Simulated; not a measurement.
# Si3N4 (P6_3/m): O_N, q = +1

Aim: the structure, spin and electronic states of O_N in Si3N4 (P6_3/m) with charge +1. The model is a cell of 126 host atoms with 1 N taken out and 1 O put in.

Main program and level: unnamed code; plane-wave PAW DFT, PBEsol; relaxation and single points of a defect supercell at fixed charge in a uniform background.

### Step 1. Starting point

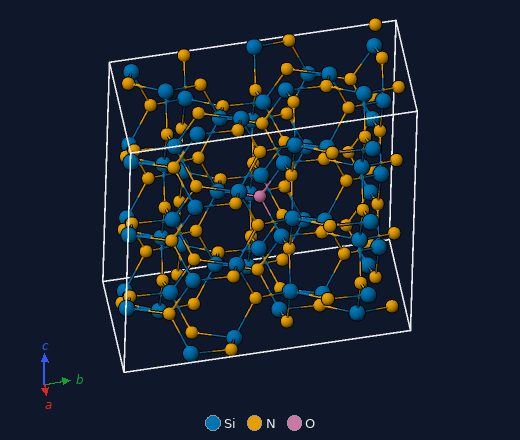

The cell as given, slightly off an axis (silicon blue, nitrogen orange, oxygen pink). Bonds to atoms that aren't drawn are left out. Some periodic images of atoms are drawn too.

The cell holds 126 atoms: 54 Si, 71 N and 1 O. Cell: a = 13.206 Å, b = 13.206 Å, c = 8.731 Å, α = 90.0°, β = 90.0°, γ = 120.0°. It derives from Si3N4 (space group P6_3/m). Nearest the centre at fractional (0.576, 0.453, 0.583): O83 at 0.00 Å, Si101 at 1.74 Å, Si59 at 1.74 Å, Si56 at 1.74 Å, N62 at 2.78 Å, N123 at 2.82 Å, N81 at 2.82 Å, N116 at 2.82 Å. The cell carries charge +1.

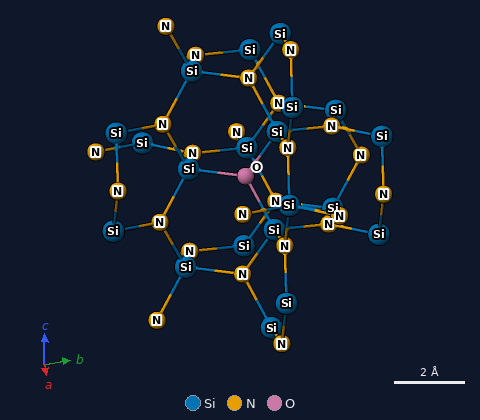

The atoms within 5 Å of the centre.

The host's dielectric constants go in as inputs: (4.29, 4.29, 4.37) for the electrons alone, (8.29, 8.29, 8.25) with the ions, from a response run on this crystal (DFPT, PBEsol) at that run's own cell.

The cell's shortest repeat is 8.7 Å.

### Step 2. Geometry, PBEsol

Random displacements of about 0.05 Å break the site symmetry at the start, so that the relaxation can reach a distorted minimum if there is one. Forces are taken at one point at (¼, ¼, ¼). The cell holds 1 electron fewer than the neutral one, with a uniform background that keeps it neutral on the whole.

Input file qp1.relax/input.yaml:

```yaml
crystal:
  lattice:
    - [11.43668588, 6.60297367, 0.0]
    - [-11.43668588, 6.60297367, 0.0]
    - [0.0, 0.0, 2.91025578]
  atoms:
    - { symbol: Si, position: [0.01950046, 0.80655545, 0.75] }
    - { symbol: Si, position: [0.3528338, 0.47322211, 0.75] }
    - { symbol: Si, position: [0.68616713, 0.13988878, 0.75] }
    - { symbol: Si, position: [0.21294502, 0.01950046, 0.25] }
    - { symbol: Si, position: [0.54627835, 0.68616713, 0.25] }
    - { symbol: Si, position: [0.87961168, 0.3528338, 0.25] }
    - { symbol: Si, position: [0.13988878, 0.45372165, 0.25] }
    - { symbol: Si, position: [0.47322211, 0.12038832, 0.25] }
    - { symbol: Si, position: [0.80655545, 0.78705498, 0.25] }
    - { symbol: Si, position: [0.19344455, 0.21294502, 0.75] }
    - { symbol: Si, position: [0.52677789, 0.87961168, 0.75] }
    - { symbol: Si, position: [0.86011122, 0.54627835, 0.75] }
    - { symbol: Si, position: [0.12038832, 0.6471662, 0.75] }
    - { symbol: Si, position: [0.45372165, 0.31383287, 0.75] }
    - { symbol: Si, position: [0.78705498, 0.98049954, 0.75] }
    - { symbol: Si, position: [0.31383287, 0.86011122, 0.25] }
    - { symbol: Si, position: [0.6471662, 0.52677789, 0.25] }
    - { symbol: Si, position: [0.98049954, 0.19344455, 0.25] }
    - { symbol: "N", position: [0.0, 0.66666667, 0.75] }
    - { symbol: "N", position: [0.33333333, 0.33333333, 0.75] }
    - { symbol: "N", position: [0.66666667, 0.0, 0.75] }
    - { symbol: "N", position: [0.0, 0.33333333, 0.25] }
    - { symbol: "N", position: [0.33333333, 0.0, 0.25] }
    - { symbol: "N", position: [0.66666667, 0.66666667, 0.25] }
    - { symbol: "N", position: [0.21345843, 0.45653274, 0.75] }
    - { symbol: "N", position: [0.54679176, 0.12319941, 0.75] }
    - { symbol: "N", position: [0.8801251, 0.78986608, 0.75] }
    - { symbol: "N", position: [0.09025902, 0.8801251, 0.25] }
    - { symbol: "N", position: [0.42359235, 0.54679176, 0.25] }
    - { symbol: "N", position: [0.75692569, 0.21345843, 0.25] }
    - { symbol: "N", position: [0.12319941, 0.57640765, 0.25] }
    - { symbol: "N", position: [0.45653274, 0.24307431, 0.25] }
    - { symbol: "N", position: [0.78986608, 0.90974098, 0.25] }
    - { symbol: "N", position: [0.21013392, 0.09025902, 0.75] }
    - { symbol: "N", position: [0.54346726, 0.75692569, 0.75] }
    - { symbol: "N", position: [0.87680059, 0.42359235, 0.75] }
    - { symbol: "N", position: [0.1198749, 0.21013392, 0.25] }
    - { symbol: "N", position: [0.45320824, 0.87680059, 0.25] }
    - { symbol: "N", position: [0.78654157, 0.54346726, 0.25] }
    - { symbol: "N", position: [0.24307431, 0.78654157, 0.75] }
    - { symbol: "N", position: [0.57640765, 0.45320824, 0.75] }
    - { symbol: "N", position: [0.90974098, 0.1198749, 0.75] }
  supercell: [1, 1, 3]
  defects: [{ substitution: { at: 82, symbol: O } }]
total_charge: 1
basis:
  ecutwfc: 420
  xc_grid: 2
hamiltonian:
  xc: pbesol
  pseudopotentials: { kind: paw, paw: { folder: soft_1 }, xc_functional: pbe }
kpoints:
  mp_grid: { grid: [1, 1, 1], shift: [0.25, 0.25, 0.25] }
scf:
  occupations: { method: fixed }
  max_iter: 80
output:
  forces: true
  charged_corrections: { epsilon: [4.29, 4.29, 4.37], static_epsilon: [8.29, 8.29, 8.25] }
relax:
  f_tol: 0.02
  max_steps: 80
  random_displacement: { amplitude: 0.05, seed: 8902 }
checkpoint:
  write: "../qp1.relax.run"
  compress: false
  write_wavefunctions: true
  write_every: 100000
```

Launch:

```sh
$ dft run input.yaml --threads 8 --pin off --max-ram 22609MiB --backend cpu --events-out ev --progress --plain --runs-dir out
```

Numbers of over 12 decimals in the logs are rounded to 6 here.

The log of the run:

```text
[... repeated set-up lines and file paths are left out, and long positions are rounded to six places ...]
Engine: dft, aarch64-unknown-linux-gnu
Pseudopotentials: kind: paw
Pseudopotential: Si, paw, valence charge 4, recommended cutoff 420 eV (normal), soft_1/Si.paw
Pseudopotential: N, paw, valence charge 5, recommended cutoff 420 eV (normal), soft_1/N.paw
Pseudopotential: O, paw, valence charge 6, recommended cutoff 420 eV (normal), soft_1/O.paw
Functional definition: PBEsol
  exchange = pbesol_x
  correlation = pbesol_c
Crystal: 126 atoms, lattice volume = 1318.628 Å³
Basis set: ecut = 420 eV, 25805 PW (Γ), exchange–correlation on 180×180×120 points (8 copies of the dense FFT grid, shifted against one another)
Bands: 414, of which v1, the nominal top of the filled ones, is band 288 counted from 1 (287 counted from 0)
Symmetry: 1 space group operations
k-points: 1
Non-local potential: Si, projectors of the file, l = 0: 2, l = 1: 2, l = 2: 1
Non-local potential: N, projectors of the file, l = 0: 2, l = 1: 2, l = 2: 1
Non-local potential: O, projectors of the file, l = 0: 2, l = 1: 2, l = 2: 1
PAW form: soft (Blöchl's): semilocal exchange-correlation on the pseudo side does not see the compensation charge
PAW frozen core: Si, regenerated for the run's functional, and the local potential with it (the file was generated under x = pbe(κ = 0.804, μ = 0.219515), c = pbe(β = 0.066725))
PAW frozen core: N, regenerated for the run's functional, and the local potential with it (the file was generated under x = pbe(κ = 0.804, μ = 0.219515), c = pbe(β = 0.066725))
PAW frozen core: O, regenerated for the run's functional, and the local potential with it (the file was generated under x = pbe(κ = 0.804, μ = 0.219515), c = pbe(β = 0.066725))
PAW one-centre angular grid: Si, 110 points (default); XC on 64 Gauss nodes
PAW one-centre angular grid: N, 110 points (default); XC on 64 Gauss nodes
PAW one-centre angular grid: O, 110 points (default); XC on 64 Gauss nodes
Initial density: superposition of atomic densities (chi_scale 0.1, normalization cell, long waves kept (reshape's long-wave potential 0.21 eV rms))
Initial wavefunctions: pseudopotential atomic-orbital guess
Functional: x = pbesol(κ = 0.804, μ = 0.123457), c = pbesol(β = 0.046)
SCF iter   1: F=—  HF=-61251.820050 eV  |F-HF|=—  |Δ(HF+E_count)|=         —  Δρ=1.50e-1  dr2=3.22e2  ethr=3.10e-3  ⟨swp⟩=6.0  Hψ=1649  notcnv=0  defer=122
preconditioner: auto → Resta (q_TF=auto, 2.377 Å⁻¹)  ε∞=3.5  [insulator: Δε(μ)=6.250 eV  Ē_g=15.416 eV  n_scr=282 (ndim 8)  ℏωp=24.5 eV  f_vac=0.010  ε∞_Penn≈3.5]
SCF iter   2: F=—  HF=-61154.171598 eV  |F-HF|=—  |Δ(HF+E_count)|=    9.76e1  Δρ=4.91e-2  dr2=1.95e1  ethr=3.10e-3  ⟨swp⟩=4.0  Hψ=936  notcnv=0  defer=122
SCF iter   3: F=—  HF=-61150.354685 eV  |F-HF|=—  |Δ(HF+E_count)|=    3.82e0  Δρ=2.39e-2  dr2=4.50e0  ethr=3.10e-3  ⟨swp⟩=5.0  Hψ=520  notcnv=0  defer=122
SCF iter   4: F=—  HF=-61149.626831 eV  |F-HF|=—  |Δ(HF+E_count)|=   7.28e-1  Δρ=4.21e-3  dr2=1.93e-1  ethr=7.82e-4  ⟨swp⟩=5.0  Hψ=647  notcnv=0  defer=124
SCF iter   5: F=—  HF=-61149.616619 eV  |F-HF|=—  |Δ(HF+E_count)|=   1.02e-2  Δρ=1.51e-3  dr2=2.92e-2  ethr=3.35e-5  ⟨swp⟩=5.0  Hψ=803  notcnv=0  defer=124
SCF iter   6: F=—  HF=-61149.633552 eV  |F-HF|=—  |Δ(HF+E_count)|=   1.69e-2  Δρ=3.83e-4  dr2=3.55e-3  ethr=5.08e-6  ⟨swp⟩=4.0  Hψ=585  notcnv=0  defer=124
SCF iter   7: F=—  HF=-61149.637393 eV  |F-HF|=—  |Δ(HF+E_count)|=   3.84e-3  Δρ=1.82e-4  dr2=5.76e-4  ethr=6.16e-7  ⟨swp⟩=2.0  Hψ=704  notcnv=0  defer=124
SCF iter   8: F=—  HF=-61149.637807 eV  |F-HF|=—  |Δ(HF+E_count)|=   4.14e-4  Δρ=7.76e-5  dr2=9.48e-5  ethr=9.99e-8  ⟨swp⟩=2.0  Hψ=579  notcnv=0  defer=124
SCF iter   9: F=-61149.637892 eV  HF=-61149.637888 eV  |F-HF|=4.06e-6  |Δ(HF+E_count)|=   8.09e-5  Δρ=1.51e-5  dr2=4.03e-6  ethr=1.74e-9  ⟨swp⟩=3.0  Hψ=1488  notcnv=0
SCF 1 converged in 9 iterations: F = -61149.637892 eV  dr2 = 4.03e-6
  greatest PAW one-centre occupation: 0.860 electrons in one spin orbital (limit 2), on the O atom at site 82 (counted from 0), in its partial waves of l = 0
relax step   1: F+E_penalty+E_count = -61149.63789209 eV  Δ(F+E_penalty+E_count) = +0.000e0 eV  max|allowed force component| = 4.243e0 eV/Å  Δτ_max = 0.0000 Å  (9 SCF iters, dr2 threshold 1.00e-5 eV, accepted)
[... the SCF cycles and remarks between the steps are left out from here to the last step ...]
relax step   2: F+E_penalty+E_count = -61153.15244878 eV  Δ(F+E_penalty+E_count) = -3.515e0 eV  max|allowed force component| = 2.558e0 eV/Å  Δτ_max = 0.0450 Å  (6 SCF iters, dr2 threshold 1.00e-4 eV, accepted)
relax step   3: F+E_penalty+E_count = -61155.05888878 eV  Δ(F+E_penalty+E_count) = -1.906e0 eV  max|allowed force component| = 2.324e-1 eV/Å  Δτ_max = 0.1151 Å  (6 SCF iters, dr2 threshold 1.00e-4 eV, accepted)
relax step   4: F+E_penalty+E_count = -61155.06911474 eV  Δ(F+E_penalty+E_count) = -1.023e-2 eV  max|allowed force component| = 8.294e-2 eV/Å  Δτ_max = 0.0224 Å  (5 SCF iters, dr2 threshold 3.37e-6 eV, accepted)
relax step   5: F+E_penalty+E_count = -61155.06924846 eV  Δ(F+E_penalty+E_count) = -1.337e-4 eV  max|allowed force component| = 1.181e-1 eV/Å  Δτ_max = 0.0128 Å  (5 SCF iters, dr2 threshold 4.30e-7 eV, accepted)
relax step   6: F+E_penalty+E_count = -61155.06975902 eV  Δ(F+E_penalty+E_count) = -5.106e-4 eV  max|allowed force component| = 4.732e-3 eV/Å  Δτ_max = 0.0075 Å  (4 SCF iters, dr2 threshold 1.78e-6 eV, accepted)
iter 1 solved again at ethr=5.11e-11 eV; its pass at ethr=3.10e-3 eV (dr2=2.94e-7 eV) is discarded
SCF iter   1: F=—  HF=-61155.070062 eV  |F-HF|=—  |Δ(HF+E_count)|=         —  Δρ=5.88e-6  dr2=2.96e-7  ethr=5.11e-11  ⟨swp⟩=1.0  Hψ=924  notcnv=0  defer=122
SCF iter   2: F=—  HF=-61155.069759 eV  |F-HF|=—  |Δ(HF+E_count)|=   3.03e-4  Δρ=2.98e-6  dr2=8.43e-8  ethr=1.74e-11  ⟨swp⟩=3.0  Hψ=1422  notcnv=0
SCF iter   3: F=-61155.069759 eV  HF=-61155.069759 eV  |F-HF|=1.92e-9  |Δ(HF+E_count)|=   2.02e-8  Δρ=1.19e-6  dr2=1.70e-8  ethr=1.46e-11  ⟨swp⟩=2.0  Hψ=1213  notcnv=0
SCF 7 converged in 3 iterations: F = -61155.069759 eV  dr2 = 1.70e-8
relax step   7: F+E_penalty+E_count = -61155.06975908 eV  Δ(F+E_penalty+E_count) = -5.818e-8 eV  max|allowed force component| = 4.744e-3 eV/Å  Δτ_max = 0.0000 Å  (3 SCF iters, accepted)
NSCF: frozen V_eff on 1 k-points
the band table was solved once a step of the walk had ended and its energy, with any forces and stress, was formed, with the checks that follow a solve (2184 applications of the Hamiltonian). They found nothing against the state; [...]
SCF converged after 3 iterations
Free energy (F): -61155.069759 eV
Harris-Foulkes:  -61155.069759 eV  (|F-HF|=1.92e-9)
Internal energy: -61155.069759 eV  (E = F + TS)
E sigma→0 (E₀):  -61155.069759 eV
Fermi energy:    7.914732 eV
--- Per-component energies (eV) ---
  E_band       = 455.671268
  E_kinetic    = 11971.237819
  E_local      = -18420.247856  (includes V_loc(G=0)·N_el)
  E_nonlocal   = 3684.866996
  E_hartree    = 6486.268789
  E_xc         = -7374.461198
  E_vxc        = -8132.881818  (∫ρ·V_xc dr)
  E_paw        = -35827.535228  (= ΣΔE_a)
  E_vpaw       = -1619.897167  (= ΣTr[D̂ρ^β])
  E_aug_tail   = 0.064425  (compensation charges beyond the density's cutoff)
  E_ewald      = -21678.998087
  E_core_change = 3.734582  (= ΣΔE_core)
  E_smearing   = -0.000000  (= −TS)
  E_closure    = -0.000000  (closes the sum)
  E_deformation_potential = 16.269782  (in the stress; not in F)
  Σ components = -61155.069759   (vs F -61155.069759, Δ=0.00e0)
--- Forces (eV/Å), atoms counted from 1 ---
  atom   1  Si    -0.00089100     0.00277053    -0.00013028
  atom   2  Si     0.00220058    -0.00046916    -0.00147770
  [... 53 atoms left out ...]
  atom  56  Si     0.00026379    -0.00329564    -0.00005752
  [... 2 atoms left out ...]
  atom  59  Si    -0.00067051     0.00088555    -0.00471252
  [... 2 atoms left out ...]
  atom  62  N      0.00110087    -0.00131538     0.00000895
  [... 11 atoms left out ...]
  atom  74  N      0.00044300     0.00106107     0.00068425
  [... 6 atoms left out ...]
  atom  81  N      0.00078926    -0.00110462    -0.00021977
  [... 1 atom left out ...]
  atom  83  O      0.00194931     0.00276933     0.00008186
  [... 17 atoms left out ...]
  atom 101  Si    -0.00068223     0.00049643     0.00474422
  [... 6 atoms left out ...]
  atom 108  N      0.00078811     0.00220753     0.00326206
  [... 7 atoms left out ...]
  atom 116  N      0.00042320     0.00093245    -0.00057016
  [... 6 atoms left out ...]
  atom 123  N      0.00069686    -0.00110026     0.00030547
  [... 3 atoms left out ...]
  max |Σ_I F_I| component: 4.97e-6 eV/Å
--- Charged-cell corrections in eV (Makov–Payne, q = +1.000 e, ε = [8.290, 8.290, 8.250]) ---
  F (periodic)     = -61155.069759  (uncorrected; the corrections below are reported, never added to it)
  E_corr1          = +0.218289  (monopole, q²α_M/2ε̄L, of the cell on which ε is isotropic)
  F Makov-Payne    = -61154.851470  (F + E_corr1; no measured alignment; for a localised charge, not one spread in a band: unchecked)
  no potential alignment in this run, which stands beside a crystal: run the host's input off dft write-host-input, and read the two finished runs by dft place-levels (neither reads a slab, a wire or a sheet, whose cell leaves a vacuum)
--- Band table (eV) ---
  k-point 0: bands = ["-13.1956", "-9.7881", "-9.6355", "-9.5977", [... 406 left out ...] "17.1411", "17.1618", "17.1845", "17.2017"]
--- Relaxed structure (7 steps of the walk, 7 accepted, 0 SCFs on fresh bases) ---
  F+E_penalty+E_count = -61155.06975908 eV   max|allowed force component| = 4.744e-3 eV/Å
  atoms:
    - { symbol: Si, position: [0.019133, 0.806154, 0.250330] }
    - { symbol: Si, position: [0.352565, 0.472616, 0.250106] }
    [... 53 atoms left out ...]
    - { symbol: Si, position: [0.447189, 0.306419, 0.583571] }
    [... 2 atoms left out ...]
    - { symbol: Si, position: [0.649610, 0.529341, 0.411392] }
    [... 2 atoms left out ...]
    - { symbol: N, position: [0.334608, 0.334665, 0.583592] }
    [... 11 atoms left out ...]
    - { symbol: N, position: [0.460326, 0.245015, 0.417596] }
    [... 6 atoms left out ...]
    - { symbol: N, position: [0.784351, 0.540052, 0.418190] }
    [... 1 atom left out ...]
    - { symbol: O, position: [0.576997, 0.453155, 0.583558] }
    [... 17 atoms left out ...]
    - { symbol: Si, position: [0.649613, 0.529343, 0.755728] }
    [... 6 atoms left out ...]
    - { symbol: N, position: [0.666002, 0.665723, 0.747490] }
    [... 7 atoms left out ...]
    - { symbol: N, position: [0.460326, 0.245014, 0.749537] }
    [... 6 atoms left out ...]
    - { symbol: N, position: [0.784357, 0.540062, 0.748952] }
    [... 3 atoms left out ...]
```

It took 1.8 min on 8 threads of Arm Neoverse V2, shared host; peak memory 3.1 GiB; 14 min of CPU time.

Relaxation path:

| step | energy less that of the first step (eV) | largest force component (eV/Å) |
| --- | --- | --- |
| 1 | 0.0000 | 4.2429 |
| 2 | -3.5146 | 2.5576 |
| 3 | -5.4210 | 0.2324 |
| 4 | -5.4312 | 0.0829 |
| 5 | -5.4314 | 0.1181 |
| 6 | -5.4319 | 0.0047 |
| 7 | -5.4319 | 0.0047 |

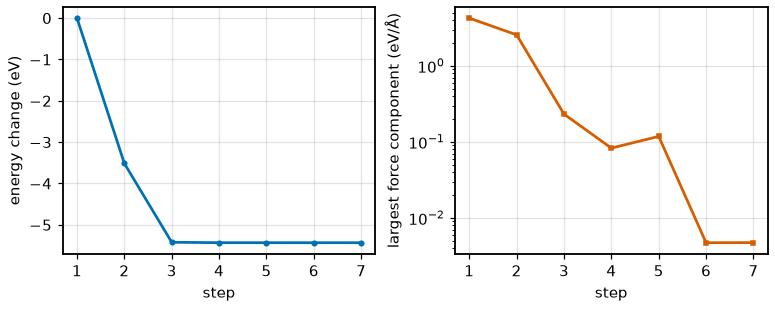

Energy and largest force along the relaxation.

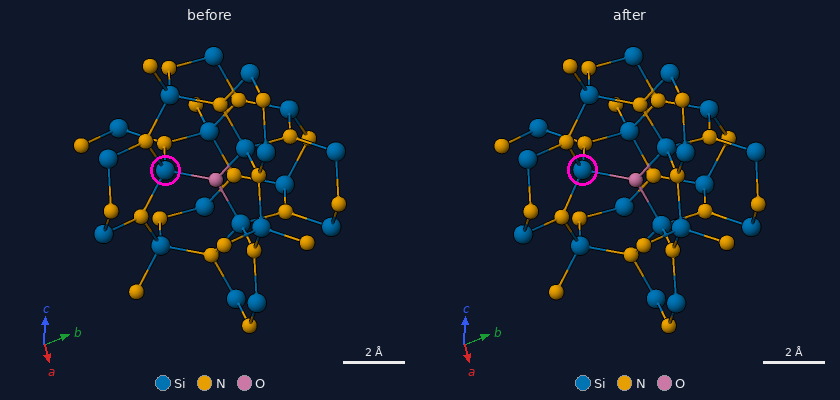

Before and after: the atoms that start within 5 Å of the centre. Si56, which moves most, is ringed if it is among them.

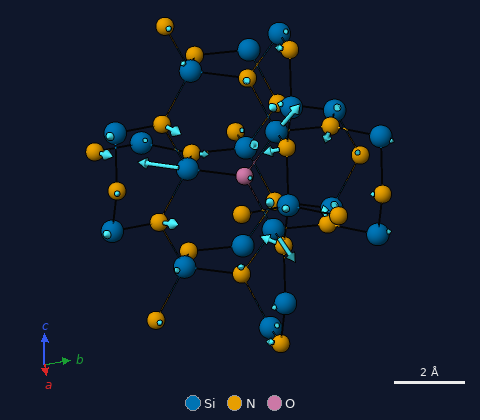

Displacements in the relaxation from the typed sites near the centre, exaggerated, the mean shift taken out; the longest in the cell stands for 0.09 Å.

The atoms that moved most (Å, from the sites as typed, ahead of the random displacement, the mean shift of all atoms taken out):

| atom | dx | dy | dz | length |
| --- | --- | --- | --- | --- |
| Si56 | 0.005 | -0.089 | 0.000 | 0.089 |
| Si59 | -0.006 | 0.036 | -0.048 | 0.060 |
| Si101 | -0.006 | 0.036 | 0.048 | 0.060 |
| N74 | 0.017 | 0.041 | 0.006 | 0.045 |
| N116 | 0.017 | 0.041 | -0.006 | 0.045 |
| N81 | 0.009 | -0.034 | 0.011 | 0.037 |
| N123 | 0.009 | -0.034 | -0.011 | 0.037 |
| N76 | 0.008 | 0.033 | 0.000 | 0.034 |

The largest force component ends at 0.0047 eV/Å, within the tolerance of 0.02 eV/Å. The energy fell by 5.43 eV, counted from the randomly displaced start.

Neighbours of O83 at the end:

| atom | distance (Å) |
| --- | --- |
| Si59 | 1.796 |
| Si101 | 1.796 |
| Si56 | 1.836 |
| N62 | 2.772 |
| N81 | 2.785 |
| N123 | 2.785 |
| N74 | 2.792 |
| N116 | 2.792 |
| N108 | 2.830 |
| N66 | 2.831 |

(Continued in part 2 of 2.)

[Logs are printed without paths, hosts, clocks, repeated set-up lines and the standing remarks that a program may print on its own settings, such as how far it seeks lower states.]

[Hosts, paths, dates, database ids (printed as entryN), source tags and the programs' standing remarks are cut or masked in the printed files.]

[A defect's name tells the site on which it was built; relaxed atoms can leave that site.]

[For some hosts the program warned that the k-mesh of the response run may be too coarse for force constants and the static dielectric constant; such warnings are not shown here.]
